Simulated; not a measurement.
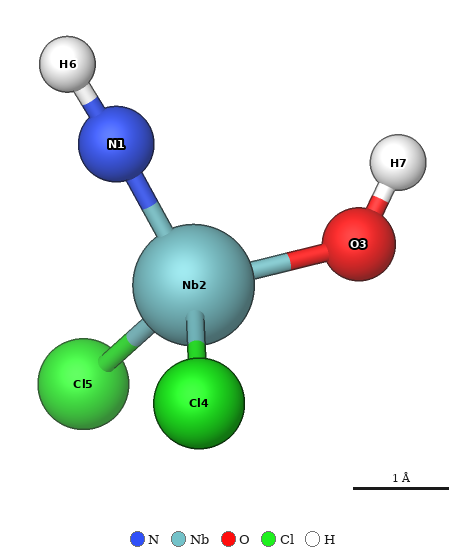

The structure as given in the input (ball-and-stick view, seen at a tilt; atoms are numbered from 1 in the order of the input). Sticks mark near contacts. Bond lengths as drawn: Cl–Nb 2.30 Å, H–N 1.01 Å, H–O 0.96 Å, Nb–O 1.88 Å and N–Nb 1.73 Å.

**Single-point calculation, with input and output: NbNH2Cl2O (charge +1)**

NbNH2Cl2O, charge +1, multiplicity 2, computed with UKS BHLYP/def2-TZVPP.

The geometry comes from this level: PBE0-D4/def2-TZVP.

Output
```
Functional definition: BHLYP
  name "BHLYP"
  cite "Becke, J. Chem. Phys. 98, 1372 (1993) doi:10.1063/1.464304"
  cite "Becke, Phys. Rev. A 38, 3098 (1988) doi:10.1103/PhysRevA.38.3098"
  cite "Lee, Yang & Parr, Phys. Rev. B 37, 785 (1988) doi:10.1103/PhysRevB.37.785"
  parameter a = 0.5
  exchange = (1 - a)*b88_x + a*exact_x
  correlation = lyp_c
these checks for a lower state are left out or cut short: stability, starts, cluster_reference, orbital_swaps, neighbouring_geometries, increment
1564 factors; their error is unknown
mean field evaluation 1: about -30209.2443 eV, gradient 7.2e1 eV
mean field evaluation 2: about -30093.9486 eV, gradient 1.8e2 eV
mean field evaluation 4: about -30227.3801 eV, gradient 1.2e1 eV
mean field evaluation 8: about -30228.3882 eV, gradient 2.4e0 eV
mean field evaluation 16: about -30228.9061 eV, gradient 1.9e-1 eV
mean field evaluation 32: about -30228.9064 eV, gradient 2.2e-4 eV
mean field -30228.90641642 eV, -1110.8918209146 hartree, gradient 6.8e-6 eV, S^2 0.774792; 0 other end points of the search recorded, 0 dependent functions left out
reference -30228.90660867 eV, -1110.8918279798 hartree; 32, 31 occupied and 198, 199 virtual orbitals, 1564 factors
Total energy: -30228.90660867 eV, -1110.8918279798 hartree
Relativity: scalar
Checks for a lower state left out: stability, starts, cluster_reference, orbital_swaps, neighbouring_geometries, increment
```

This output came from the following input.

The input
```yaml
crystal:
  periodic: [false, false, false]
  atoms:
    - {symbol: N, position_ang: [-1.066729, 0.242434, 0.874417]}
    - {symbol: Nb, position_ang: [0.055020, 0.169747, -0.441049]}
    - {symbol: O, position_ang: [1.460946, -0.961398, 0.076612]}
    - {symbol: Cl, position_ang: [-1.055759, -0.700230, -2.257304]}
    - {symbol: Cl, position_ang: [0.829482, 2.302897, -0.814466]}
    - {symbol: H, position_ang: [-1.748322, 0.314416, 1.615406]}
    - {symbol: H, position_ang: [1.586463, -1.435965, 0.900583]}
basis:
  gaussian: {orbitals: def2-TZVPP}
total_charge: 1
magnetization: {spin_polarized: true, initial_magnetization: 1}
hamiltonian: {xc: {name: BHLYP}, pseudopotentials: {relativity: scalar}}
scf: {lower_state_search: off}
```

Launched with:
```bash
dft run in.yaml --threads 4 --pin off --events-out ev --progress --plain --max-ram 10444MiB
```

Key numbers

```json
{"quantity": "outcome", "value": "converged"}
{"quantity": "total energy", "value": "−30228.9066 eV"}
{"quantity": "⟨S²⟩", "value": "0.775"}
{"quantity": "hardware", "value": "4 threads of Arm Neoverse V2, 23 GiB of memory available, shared host"}
{"quantity": "wall time", "value": "9 s (CPU time 33 s)"}
{"quantity": "peak memory", "value": "0.81 GiB"}
```
